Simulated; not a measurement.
# Resistivity of Cu from phonon scattering

Copper (Cu), cubic, space group Fm3̄m (No. 225); a = 3.630 Å. Computed with PBE: phonons by linear response on 6 × 6 × 6 wavevectors and couplings interpolated to a 36 × 36 × 36 mesh, at the computed lattice constants.

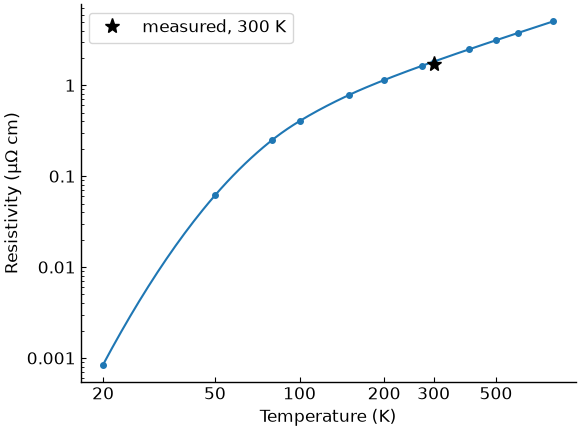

At 300 K scattering by phonons gives 1.82 μΩ cm. The measured resistivity of Cu is 1.73 μΩ cm, so the calculation is 5 % too high. Above room temperature the resistivity rises as T to the power 1.04, almost in proportion to T. Between 20 and 50 K the resistivity rises as T to the power 4.7: fewer phonons are excited, and those that are scatter electrons through small angles. Impurities, defects and surfaces, which add to the resistivity of a real sample, are left out.

Run time: 26 min on 4 threads of Arm Neoverse V1, shared host (DFPT phonons and electron-phonon coupling, PBE, Cu, 1 atom, k-mesh 24×24×24, cutoff 420 eV, q-mesh 6×6×6, dense mesh 36×36×36).
